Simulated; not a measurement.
## PtSe₂: single-point calculation

System: PtSe₂ (P-3m1, 3 atoms in the cell).
Method: DFT, PBEsol, PAW with the program's default frozen-core files, scalar-relativistic; levels and slopes on a fine mesh, independent-particle optical spectra, no spin polarisation.

The structure derives from an entry of the Crystallography Open Database. It belongs to a series of runs on one base structure; here: PAW files in place of LAPW. Figures and captions count atoms from 1; the log counts them from 0 in places.

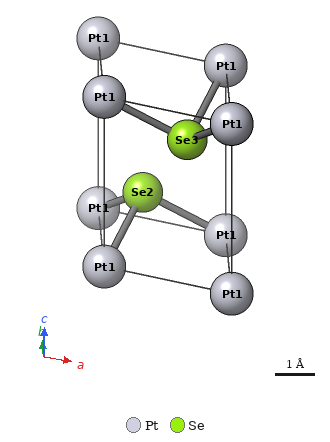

Fig. 1: The structure as given in the input (ball-and-stick view of the cell of the calculation, seen at an oblique angle; atoms are numbered from 1 in the order of the input). An atom can appear more than once, as a periodic image. Near neighbours in the periodic cell (some may lie outside the picture): Pt has 6 Se at 2.51 Å; Se has 3 Pt at 2.51 Å.

Results in brief

| quantity | value |
| --- | --- |
| outcome | converged |
| space group (tolerance 0.01 Å) | P-3m1 (164) |
| electrons treated | 50 |
| free energy | −23233.4820 eV |
| Fermi energy | 13.444 eV |
| pressure | −0.01 GPa |
| largest force (length of the vector) | 0.001 eV/Å |
| hardware | 2 threads of AMD EPYC (Zen 5), 32 GiB of memory available, shared host |
| wall time | 27 min (CPU time 38 min) |
| peak memory | 2.4 GiB |

Remarks

Warnings of the run: the optical spectrum is taken on partly filled bands. Spin–orbit coupling is left out, which matters for Pt.

Input file
```yaml
crystal:
  lattice:
    - [3.76203534073, 0.0, 0.0]
    - [-1.88101767037, 3.25801817501, 0.0]
    - [0.0, 0.0, 4.8581769163]
  atoms:
    - { symbol: Pt, position: [0.0, 0.0, 0.0] }
    - { symbol: Se, position: [0.333333333333, 0.666666666667, 0.260737998107] }
    - { symbol: Se, position: [0.666666666667, 0.333333333333, 0.739262001893] }
kpoints:
  mp_grid: { grid: [10, 10, 6] }
scf:
  occupations: { method: fermi_dirac, width: 0.1 }
hamiltonian:
  xc: pbesol
  pseudopotentials: { kind: paw }
output:
  forces: true
  stress: true
  eigenvalues: true
  eigenstates:
    nscf_kmesh: { grid: [14, 14, 10] }
    de_dk: true
    e_range: [-14, 14]
  optics:
    e_range: [0, 30]
    de: 0.2
    sigma: 0.1
    bands: { spectra_wanted_up_to: 30 }
    nscf_kmesh: { grid: [14, 14, 10] }
    drude_damping: 0.05
checkpoint:
  write: ck
  write_wavefunctions: false
```

Run as:
```bash
dft run input.yaml --threads 2 --pin off --max-ram 6144MiB --backend cpu --events-out ev --progress --plain --runs-dir out
```

Log
```
Engine: dft, x86_64-unknown-linux-gnu
Pseudopotentials: kind: paw
Pseudopotential: Pt, paw, valence charge 18, recommended cutoff 420 eV (normal), Pt.paw
Pseudopotential: Se, paw, valence charge 16, recommended cutoff 420 eV (normal), Se.paw
Functional definition: PBEsol
  exchange = pbesol_x
  correlation = pbesol_c
Crystal: 3 atoms, lattice volume = 59.546 Å³
Basis set: ecut = 420 eV, 1169 PW (Γ), exchange–correlation on 54×54×72 points (8 copies of the dense FFT grid, shifted against one another)
Bands: 30, of which v1, the nominal top of the filled ones, is band 25 counted from 1 (24 counted from 0)
Symmetry: 12 space group operations
Space group: P-3m1 (ITA 164), of the structure as read, at distance tolerance 3.9e-5 Å
k-points: 72 of 600
Non-local potential: Pt, projectors of the file, l = 0: 3, l = 1: 2, l = 2: 2, l = 3: 1
Non-local potential: Se, projectors of the file, l = 0: 2, l = 1: 2, l = 2: 3, l = 3: 1
PAW form: soft (Blöchl's): semilocal exchange-correlation on the pseudo side does not see the compensation charge
PAW frozen core: Pt, regenerated for the run's functional, and the local potential with it (the file was generated under x = pbe(κ = 0.804, μ = 0.2195149727645171), c = pbe(β = 0.06672455060314922))
PAW frozen core: Se, regenerated for the run's functional, and the local potential with it (the file was generated under x = pbe(κ = 0.804, μ = 0.2195149727645171), c = pbe(β = 0.06672455060314922))
PAW one-centre angular grid: Pt, 590 points (default); XC on 64 Gauss nodes
PAW one-centre angular grid: Se, 590 points (default); XC on 64 Gauss nodes
Initial density: superposition of atomic densities (neutral atoms: chi_scale 0, normalization atom), corrected by the library's trained network
Initial wavefunctions: pseudopotential atomic-orbital guess
Functional: x = pbesol(κ = 0.804, μ = 0.12345679012345678), c = pbesol(β = 0.046)
SCF iter   1: F=—  HF=-23233.482368 eV  |F-HF|=—  |Δ(HF+E_count)|=         —  Δρ=3.38e-3  dr2=6.91e-3  ethr=1.77e-3  ⟨swp⟩=5.4  Hψ=8252  notcnv=0
preconditioner: auto → LDOS  [metal: Δε(μ)=0.146 eV  Ē_g=10.068 eV  σ=0.100 eV  W_gap=0.32  n_scr=22 (ndim 8)  ℏωp=22.6 eV  f_vac=0.025  D(μ)=0.73/eV (n_scr^D=2)  β→1.0]
SCF iter   2: F=—  HF=-23233.483902 eV  |F-HF|=—  |Δ(HF+E_count)|=   1.53e-3  Δρ=2.45e-3  dr2=4.11e-3  ethr=1.38e-5  ⟨swp⟩=2.0  Hψ=4824  notcnv=0
SCF iter   3: F=—  HF=-23233.482015 eV  |F-HF|=—  |Δ(HF+E_count)|=   1.89e-3  Δρ=3.29e-4  dr2=7.06e-5  ethr=8.22e-6  ⟨swp⟩=2.0  Hψ=3892  notcnv=0
SCF iter   4: F=—  HF=-23233.482009 eV  |F-HF|=—  |Δ(HF+E_count)|=   6.55e-6  Δρ=9.82e-5  dr2=1.24e-5  ethr=1.41e-7  ⟨swp⟩=2.1  Hψ=3104  notcnv=0
SCF iter   5: F=—  HF=-23233.482011 eV  |F-HF|=—  |Δ(HF+E_count)|=   2.63e-6  Δρ=1.87e-5  dr2=1.10e-7  ethr=2.48e-8  ⟨swp⟩=2.0  Hψ=2811  notcnv=0
SCF iter   6: F=—  HF=-23233.482011 eV  |F-HF|=—  |Δ(HF+E_count)|=   5.90e-7  Δρ=3.84e-6  dr2=6.95e-9  ethr=2.19e-10  ⟨swp⟩=2.0  Hψ=3631  notcnv=0
SCF iter   7: F=—  HF=-23233.482011 eV  |F-HF|=—  |Δ(HF+E_count)|=   4.18e-9  Δρ=1.17e-6  dr2=8.88e-10  ethr=1.39e-11  ⟨swp⟩=2.0  Hψ=3691  notcnv=0
SCF iter   8: F=—  HF=-23233.482011 eV  |F-HF|=—  |Δ(HF+E_count)|=  4.37e-11  Δρ=2.25e-7  dr2=1.22e-11  ethr=1.78e-12  ⟨swp⟩=2.0  Hψ=3588  notcnv=0
SCF iter   9: F=-23233.482011 eV  HF=-23233.482011 eV  |F-HF|=3.64e-12  |Δ(HF+E_count)|=  1.46e-11  Δρ=2.56e-8  dr2=1.81e-13  ethr=1.00e-12  ⟨swp⟩=5.0  Hψ=8533  notcnv=0
SCF 1 converged in 9 iterations: F = -23233.482011 eV  dr2 = 1.81e-13
  greatest PAW one-centre occupation: 1.000 electrons in one spin orbital (limit 2), on the Pt atom at site 0 (counted from 0), in its partial waves of l = 0
```

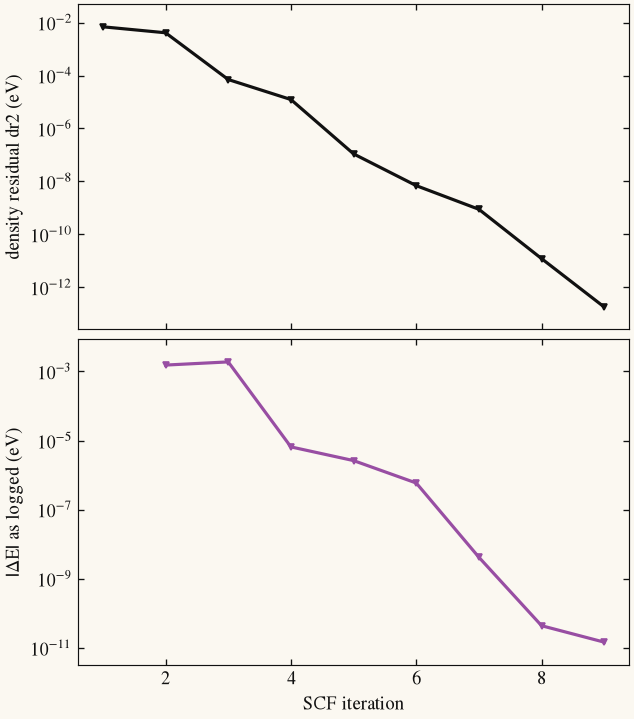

Fig. 2: Convergence of the self-consistent field: density residual dr2 and size of the energy change against the SCF iteration. The residual falls at every step.

```
NSCF: frozen V_eff on 208 k-points
Optics k sum: 0 of 208 k-points
Optics k sum: 11 of 208 k-points
Optics k sum: 21 of 208 k-points
Optics k sum: 32 of 208 k-points
Optics k sum: 42 of 208 k-points
Optics k sum: 52 of 208 k-points
Optics k sum: 63 of 208 k-points
Optics k sum: 73 of 208 k-points
Optics k sum: 84 of 208 k-points
Optics k sum: 94 of 208 k-points
Optics k sum: 104 of 208 k-points
Optics k sum: 115 of 208 k-points
Optics k sum: 125 of 208 k-points
Optics k sum: 136 of 208 k-points
Optics k sum: 146 of 208 k-points
Optics k sum: 156 of 208 k-points
Optics k sum: 167 of 208 k-points
Optics k sum: 177 of 208 k-points
Optics k sum: 188 of 208 k-points
Optics k sum: 198 of 208 k-points
Optics k sum: 208 of 208 k-points
Optics k sum: 0 of 208 k-points
Optics k sum: 11 of 208 k-points
Optics k sum: 21 of 208 k-points
Optics k sum: 32 of 208 k-points
Optics k sum: 42 of 208 k-points
Optics k sum: 52 of 208 k-points
Optics k sum: 63 of 208 k-points
Optics k sum: 73 of 208 k-points
Optics k sum: 84 of 208 k-points
Optics k sum: 94 of 208 k-points
Optics k sum: 104 of 208 k-points
Optics k sum: 115 of 208 k-points
Optics k sum: 125 of 208 k-points
Optics k sum: 136 of 208 k-points
Optics k sum: 146 of 208 k-points
Optics k sum: 156 of 208 k-points
Optics k sum: 167 of 208 k-points
Optics k sum: 177 of 208 k-points
Optics k sum: 188 of 208 k-points
Optics k sum: 198 of 208 k-points
Optics k sum: 208 of 208 k-points
Optics k sum: 0 of 208 k-points
Optics k sum: 11 of 208 k-points
Optics k sum: 21 of 208 k-points
Optics k sum: 32 of 208 k-points
Optics k sum: 42 of 208 k-points
Optics k sum: 52 of 208 k-points
Optics k sum: 63 of 208 k-points
Optics k sum: 73 of 208 k-points
Optics k sum: 84 of 208 k-points
Optics k sum: 94 of 208 k-points
Optics k sum: 104 of 208 k-points
Optics k sum: 115 of 208 k-points
Optics k sum: 125 of 208 k-points
Optics k sum: 136 of 208 k-points
Optics k sum: 146 of 208 k-points
Optics k sum: 156 of 208 k-points
Optics k sum: 167 of 208 k-points
Optics k sum: 177 of 208 k-points
Optics k sum: 188 of 208 k-points
Optics k sum: 198 of 208 k-points
Optics k sum: 208 of 208 k-points
Optics k sum: 0 of 208 k-points
Optics k sum: 11 of 208 k-points
Optics k sum: 21 of 208 k-points
Optics k sum: 32 of 208 k-points
Optics k sum: 42 of 208 k-points
Optics k sum: 52 of 208 k-points
Optics k sum: 63 of 208 k-points
Optics k sum: 73 of 208 k-points
Optics k sum: 84 of 208 k-points
Optics k sum: 94 of 208 k-points
Optics k sum: 104 of 208 k-points
Optics k sum: 115 of 208 k-points
Optics k sum: 125 of 208 k-points
Optics k sum: 136 of 208 k-points
Optics k sum: 146 of 208 k-points
Optics k sum: 156 of 208 k-points
Optics k sum: 167 of 208 k-points
Optics k sum: 177 of 208 k-points
Optics k sum: 188 of 208 k-points
Optics k sum: 198 of 208 k-points
Optics k sum: 208 of 208 k-points
NSCF: frozen V_eff on 208 k-points
output.optics: what the bands over the 83 summed would add to eps1, eps2 and the energy-loss function is held between a lower and an upper bound (4 Lanczos steps). eps1, eps2 and their loss function (loss_summed_bands) are given on every row as the summed bands alone make them. Along an axis, on a row where the two bounds hold the loss function to about 1 % of the greater of itself and 0.5 % of |1/eps|, its cell (loss_completed) is given, with the completed eps1 and eps2 that it is formed of (a cell that is left empty reads nan in the table and null in the record). The two bounds hold it so along every axis on all 150 rows up to 30.000 eV. The run works to bound the rows up to 30.000 eV and no higher ones: a peak of the loss function over that energy may be left empty with no warning. To have the run work for it, set output.optics.bands.spectra_wanted_up_to to a higher energy. perfect_screening_sum, loss_f_sum_n_eff and, beside carriers, perfect_screening_limit are those of loss_summed_bands: over the bounded function the two sums would run over rows that are not all bounded, and lack what the bands left out lay past the top of the energy grid. Bounded is said of the bands left out alone, which are those that the basis at basis.ecutwfc holds: it says nothing of that cutoff, of the k-point mesh, of what the sum inside its cells errs by (eps2_relative_error), of the factors of all_electron_strengths, nor of how far the SCF is converged. The bands left out are taken at the k-points, and what their mean over the points' cells stands off that by is in neither bound: the run's estimate of it, which the test of a row counts in, is 0.01 % of |eps| at the most among the values given; where the mean stood off by over 0.5 % the points' spread read 0.1 to 3 times that
SCF converged after 9 iterations
Free energy (F): -23233.482011 eV
Harris-Foulkes:  -23233.482011 eV  (|F-HF|=3.64e-12)
Internal energy: -23233.457077 eV  (E = F + TS)
E sigma→0 (E₀):  -23233.469544 eV
Entropy (-TS):   -0.024934 eV (-8.311 meV/atom)
Fermi energy:    13.443507 eV
--- Per-component energies (eV) ---
  E_band       = -947.375972
  E_kinetic    = 874.601073
  E_local      = -6545.135180  (includes V_loc(G=0)·N_el)
  E_nonlocal   = -980.455762
  E_hartree    = 3030.856742
  E_xc         = -467.311982
  E_vxc        = -499.071171  (∫ρ·V_xc dr)
  E_paw        = -13053.804977  (= ΣΔE_a)
  E_vpaw       = 140.972611  (= ΣTr[D̂ρ^β])
  E_aug_tail   = -0.001032  (compensation charges beyond the density's cutoff)
  E_ewald      = -6094.509842
  E_core_change = 2.303882  (= ΣΔE_core)
  E_smearing   = -0.024934  (= −TS)
  E_closure    = -0.000000  (closes the sum)
  Σ components = -23233.482011   (vs F -23233.482011, Δ=0.00e0)
--- Forces (eV/Å), atoms counted from 1 ---
  atom   1  Pt     0.00000000     0.00000000     0.00000000
  atom   2  Se    -0.00000000    -0.00000000     0.00072108
  atom   3  Se     0.00000000     0.00000000    -0.00072108
  max |Σ_I F_I| component: 2.31e-18 eV/Å
--- Stress (GPa, compression-positive) ---
       -0.011979       0.000000       0.000000
        0.000000      -0.011979       0.000000
        0.000000       0.000000      -0.007455
  P = ⅓ Tr σ = -0.0105 GPa (-0.105 kbar)
--- Band table (eV; the first three rows and the last of 72) ---
  k-point 0: bands = ["-85.9364", "-40.1500", "-40.1500", "-40.0509", "-35.0984", "-35.0984", "-35.0957", "-35.0957", "-35.0897", "-35.0897", "-35.0844", "-35.0844", "-35.0829", "-35.0825", "-2.2408", "0.8405", "6.3024", "7.1376", "7.1376", "9.6295", "9.6295", "11.0123", "12.4510", "12.4510", "14.2140", "14.6725", "14.6725", "16.7448", "17.5365", "20.6968"]
  k-point 1: bands = ["-85.9364", "-40.1500", "-40.1500", "-40.0509", "-35.0982", "-35.0982", "-35.0958", "-35.0958", "-35.0894", "-35.0894", "-35.0848", "-35.0848", "-35.0830", "-35.0824", "-2.1119", "0.5178", "6.7393", "7.1591", "7.1591", "9.6152", "9.6152", "10.9899", "12.2645", "12.2645", "13.4645", "14.9648", "14.9648", "17.0386", "18.2471", "20.5844"]
  k-point 2: bands = ["-85.9364", "-40.1500", "-40.1500", "-40.0510", "-35.0978", "-35.0978", "-35.0961", "-35.0961", "-35.0886", "-35.0886", "-35.0858", "-35.0858", "-35.0832", "-35.0822", "-1.7511", "-0.1718", "7.2031", "7.2031", "7.7178", "9.5898", "9.5898", "10.8422", "11.9549", "11.9549", "12.2753", "15.5333", "15.5333", "17.7969", "19.3627", "20.2643"]
  k-point 71: bands = ["-85.9362", "-40.1569", "-40.1553", "-40.0504", "-35.0974", "-35.0968", "-35.0968", "-35.0964", "-35.0878", "-35.0877", "-35.0872", "-35.0871", "-35.0821", "-35.0820", "-0.2033", "-0.1092", "6.7873", "6.9541", "7.6978", "8.7507", "9.0855", "9.5927", "10.0059", "10.8942", "11.1233", "15.6693", "15.7007", "19.8114", "20.4795", "21.1705"]
--- Fermi surface from the table of eigenstates, both spin states counted (twice the sheets' area in a run without spin) ---
  How far the three rows differ hints at the mesh's error and does not bound it.
  reading                E - E_F (eV)   area (Å⁻²)  resistivity times mean free path along x, y, z (Ω·m²), under one mean free path over the surface
  by tetrahedra                0.1040        8.320  3.5541e-15  3.5541e-15  3.9419e-15
  by the states' slopes        0.0159       11.239  2.6752e-15  2.6752e-15  2.8144e-15
  on every second point        0.1440        3.515  9.0058e-15  9.0058e-15  8.1414e-15
```
